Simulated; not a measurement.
# Atoms in Nb₃I₈

Nb₃I₈ in the trigonal space group R3̄m, with a = 7.538 Å and c = 41.880 Å. The picture shows the structure after relaxing cell and atoms with PBEsol.

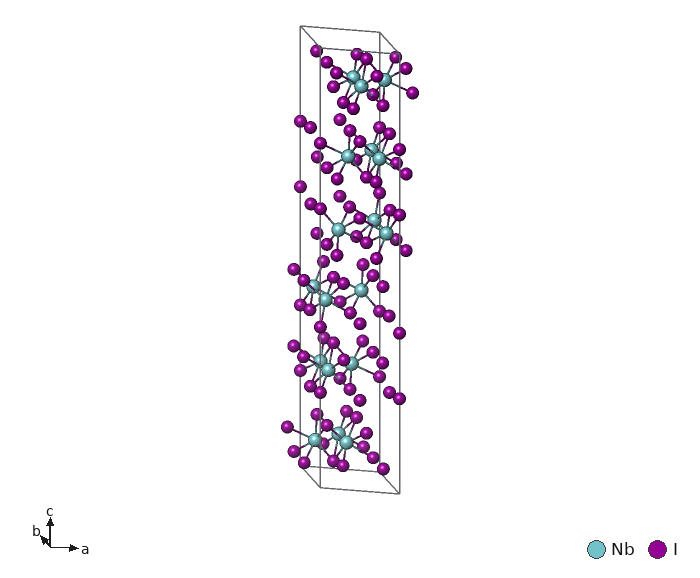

The frame is the conventional cell. Atoms beyond the cell are drawn where they complete the neighbours of those inside.

Each Nb has six I neighbours, three at 2.73 Å and three at 2.89–2.99 Å. The bonds drawn link the atoms into layers; none run from one layer to the next.

The conventional cell holds 6 formula units in 2060.9 Å³, which makes a density of 6.26 g/cm³.

The run (cell relaxation, PBEsol, Nb3I8, 22 atoms, k-mesh 6×6×6, cutoff 420 eV) took 8.5 min on 4 threads of Arm Neoverse V2, shared host.
